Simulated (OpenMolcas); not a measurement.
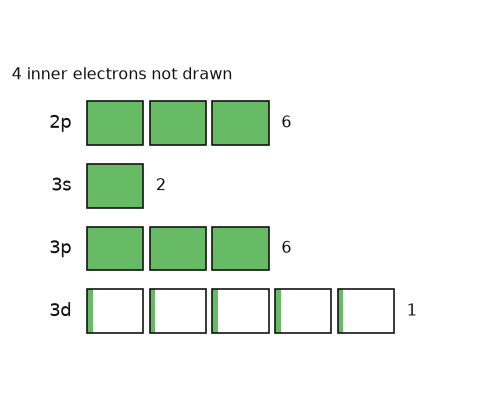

Fig. 1: The outer shells of the leading configuration of the lowest level: a box for each of the 2l + 1 orbitals, shaded by the share of the shell that is filled, with the electron count at the right.

## Run report: V⁴⁺, multiconfigurational calculation

- system: V⁴⁺, among 6 point charges of −1.3 e at 2.14 Å, octahedron (Oh), whose field is part of the energies.
- method: state-averaged CASSCF, active space 1 electron in the shell 3d, basis ANO-RCC-VTZP, DKH2 scalar Hamiltonian, spin-orbit coupling by RASSI with atomic mean-field integrals (OpenMolcas)

### Input
```
&GATEWAY
Coord
1

V 0.0 0.0 0.0
Basis=ANO-RCC-VTZP
Group=XYZ
NoMove
AngMom=0.0 0.0 0.0
AMFI
XField
3 Angstrom 0
2.140000 0.000000 0.000000 -1.300000
0.000000 2.140000 0.000000 -1.300000
0.000000 0.000000 2.140000 -1.300000
&SEWARD
&RASSCF
FileOrb=start.orb
Symmetry=1
Spin=2
nActEl=1 0 0
Inactive=3 6
Ras2=5 0
CIRoot=5 5 1
SDav=5
CIMx=300
Iter=120 100
PrWF=0.3
OrbListing=Nothing
MaxOrb=0
>>> COPY $Project.JobIph JOB001
&RASSI
NrOfJobIphs=1 5
1 2 3 4 5
IphNames
JOB001
EJob
SpinOrbit
DIPRint=1.0
SOCoupling=1000.0
Subsets=2
Property=9
'ANGMOM' 1 'ANGMOM' 2 'ANGMOM' 3 'MLTPL  1' 1 'MLTPL  1' 2 'MLTPL  1' 3
'AMFI' 1 'AMFI' 2 'AMFI' 3
SOProperty=3
'ANGMOM' 1 'ANGMOM' 2 'ANGMOM' 3
```

The file start.orb holds starting orbitals from an earlier step. A driver script formed the levels outside the program, from RASSI's spin-orbit matrix and the active-space energies, averaged over the components of each term or state.

Run as:
```bash
OMP_NUM_THREADS=1 MOLCAS_MEM=1689 MOLCAS_PROJECT=a pymolcas a.inp > a.log  # once for each step of the input, in one work folder
```

### The program's output (extracts)
```
--- SEWARD ---
Basis set label: V.ANO-RCC...6S5P3D2F1G.

      Electronic valence basis set:
      ------------------
      Associated Effective Charge  23.000000 au
      Associated Actual Charge     23.000000 au
      Nuclear Model: Point charge

      Shell  nPrim  nBasis  Cartesian Spherical Contaminant
         s      21       6        X
         p      15       5        X
         d      10       3                 X
         f       6       2                 X
         g       4       1                 X
                  Relativistic Douglas-Kroll-Hess integrals:
                    - DKH order of Hamiltonian: 2
                    - DKH order of Properties : 0
                  Atomic mean-field integrals
--- RASSCF ---
Wave function specifications:
      -----------------------------

      Number of closed shell electrons          18
      Number of electrons in active shells       1
      Max number of holes in RAS1 space          0
      Max nr of electrons in RAS3 space          0
      Number of inactive orbitals                9
      Number of active orbitals                  5
      Number of secondary orbitals              45
      Spin quantum number                      0.5
      State symmetry                             1
Orbital specifications:
      -----------------------

      Symmetry species                           1   2
                                                ag  au
      Frozen orbitals                            0   0
      Inactive orbitals                          3   6
      Active orbitals                            5   0
      RAS1 orbitals                              0   0
      RAS2 orbitals                              5   0
      RAS3 orbitals                              0   0
      Secondary orbitals                        22  23
      Deleted orbitals                           0   0
      Number of basis functions                 30  29
      Number of CSFs                             5
      Number of root(s) required                 5
      Iter CI   SX   CI       RASSCF       Energy    max ROT     max BLB   max BLB  Level Ln srch  Step   QN
          iter iter root      energy       change     param      element    value   shift minimum  type update
 Nr of preliminary CI iterations:   1
        1   1    9    0  -952.12544742    0.00E+00  -3.31E-01*   6  12 2 -5.28E-01*  0.02   0.00    SX    NO
        2   1    9    0  -952.40407327   -2.79E-01*  4.34E-02    3  11 1 -1.04E-01*  0.19   0.00    SX    NO
        3   1    8    0  -952.41121651   -7.14E-03*  1.77E-02    6  12 2 -1.55E-02*  0.15   0.00    SX    NO
        4   1    7    0  -952.41153617   -3.20E-04*  6.11E-03    3  11 1 -4.27E-03*  0.16   0.00    SX    NO
        5   1    7    0  -952.41156086   -2.47E-05* -1.74E-03    6  12 2 -8.99E-04*  0.16   0.75    QN   YES
        6   1    5    0  -952.41156398   -3.12E-06* -6.33E-05    6  12 2 -6.87E-05   0.16   1.00    QN   YES
        7   1    5    0  -952.41156399   -7.47E-09  -1.38E-05    3  11 1 -2.35E-05   0.16   0.82    QN   YES
      Convergence after  7 iterations
        8   1    5    0  -952.41156399   -4.88E-10  -1.38E-05    3  11 1 -1.88E-06   0.16   0.82    QN   YES
      Natural orbitals and occupation numbers for root  1
      sym 1:  -0.000000  -0.000000   0.000000   1.000000   0.000000
      Natural orbitals and occupation numbers for root  2
      sym 1:   0.000000   1.000000   0.000000  -0.000000   0.000000
      Natural orbitals and occupation numbers for root  3
      sym 1:   1.000000   0.000000   0.000000   0.000000   0.000000
::    RASSCF root number  1 Total energy:   -952.41499364
::    RASSCF root number  2 Total energy:   -952.41499364
::    RASSCF root number  3 Total energy:   -952.41499364
::    RASSCF root number  4 Total energy:   -952.40641953
::    RASSCF root number  5 Total energy:   -952.40641953
--- RASSI ---
SPIN-FREE ENERGIES:
  (Shifted by EMIN (a.u.) =       -952.4149936367)

 SF State       Relative EMIN(au)   Rel lowest level(eV)    D:o, cm**(-1)      L_eff

     1             0.0000000000        0.0000000000              0.0000         2.0
     2             0.0000000000        0.0000000000              0.0000         2.0
     3             0.0000000000        0.0000000000              0.0000         2.0
     4             0.0085741111        0.2333134476           1881.7999         2.0
     5             0.0085741111        0.2333134476           1881.7999         2.0
     Dipole printing threshold changed to   1.00000000E+00
Eigenvalues of complex Hamiltonian:
   -----------------------------------
  (Shifted by EMIN (a.u.) =       -952.4149936367)

 SO State       Relative EMIN(au)   Rel lowest level(eV)    D:o, cm**(-1)     J-value

     1            -0.0007519180        0.0000000000              0.0000         1.0
     2            -0.0007519180        0.0000000000              0.0000         1.0
     3            -0.0007519180        0.0000000000              0.0000         1.7
     4            -0.0007519180        0.0000000000              0.0000         1.7
     5             0.0011050710        0.0505312447            407.5620         2.0
     6             0.0011050710        0.0505312447            407.5620         2.0
     7             0.0087734935        0.2591996525           2090.5862         1.2
     8             0.0087734935        0.2591996525           2090.5862         1.2
     9             0.0087734935        0.2591996525           2090.5862         2.2
    10             0.0087734935        0.2591996525           2090.5862         2.2
Weights of the five most important spin-orbit-free states for each spin-orbit state.

 SO State  Total energy (au)           Spin-free states, spin, and weights
 -------------------------------------------------------------------------------------------------------
    1        -0.000752       3 0.5  0.6501    2 0.5  0.1668    1 0.5  0.1621    5 0.5  0.0206    4 0.5  0.0003
    2        -0.000752       3 0.5  0.6501    2 0.5  0.1668    1 0.5  0.1621    5 0.5  0.0206    4 0.5  0.0003
    3        -0.000752       1 0.5  0.4906    2 0.5  0.4859    4 0.5  0.0206    3 0.5  0.0026    5 0.5  0.0003
    4        -0.000752       1 0.5  0.4906    2 0.5  0.4859    4 0.5  0.0206    3 0.5  0.0026    5 0.5  0.0003
    5         0.001105       1 0.5  0.3333    3 0.5  0.3333    2 0.5  0.3333    4 0.5  0.0000    5 0.5  0.0000
    6         0.001105       1 0.5  0.3333    3 0.5  0.3333    2 0.5  0.3333    4 0.5  0.0000    5 0.5  0.0000
    7         0.008773       5 0.5  0.9791    3 0.5  0.0135    2 0.5  0.0039    1 0.5  0.0035    4 0.5  0.0000
    8         0.008773       5 0.5  0.9791    3 0.5  0.0135    2 0.5  0.0039    1 0.5  0.0035    4 0.5  0.0000
    9         0.008773       4 0.5  0.9791    1 0.5  0.0105    2 0.5  0.0100    3 0.5  0.0004    5 0.5  0.0000
   10         0.008773       4 0.5  0.9791    1 0.5  0.0105    2 0.5  0.0100    3 0.5  0.0004    5 0.5  0.0000
 -------------------------------------------------------------------------------------------------------
```

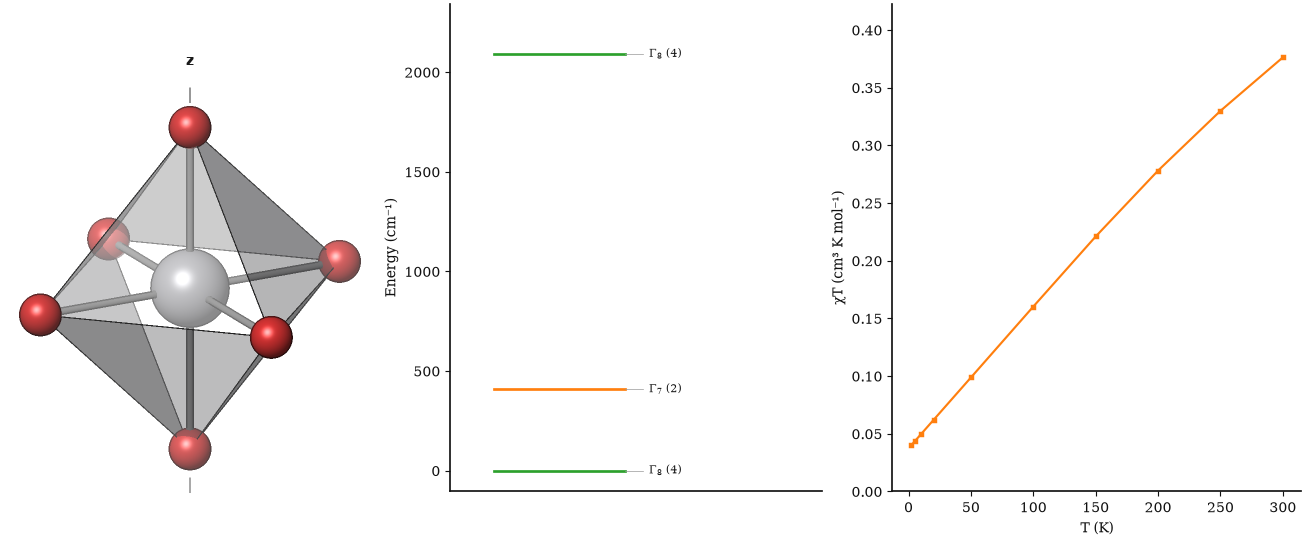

Fig. 2: V⁴⁺ (3d) among 6 point charges of −1.3 e at 2.14 Å, arranged as: octahedron (Oh), with its levels and susceptibility. Labels give the representation in O, Td, D4 or D3 as the site allows (double group for half-integer spin) where it could be assigned and, in brackets, the degeneracy; spin-free states, where drawn, share the zero of the spin-orbit levels. Powder susceptibility by Van Vleck's formula. The ground level is Γ₈, 4-fold degenerate, 100 % from states of spin multiplicity 2. The next level lies at 408 cm⁻¹ (Γ₇). χT is 0.0399 cm³ K mol⁻¹ at 2 K and 0.376 at 300 K, an effective moment of 1.73 μB.

### Summary

| quantity | value |
| --- | --- |
| outcome | converged |
| energy of the lowest spin-free term | −952.41499 hartree |
| energy of the lowest spin-orbit level | −952.41575 hartree |
| largest spread among components of a term | 0.0 cm⁻¹ |
| hardware | 1 thread of Arm Neoverse V1, 24 GiB of memory available, shared host |
| wall time | 1.7 s |

### Notes

Caveats: point charges lack covalency, field too small at true ligand charges.
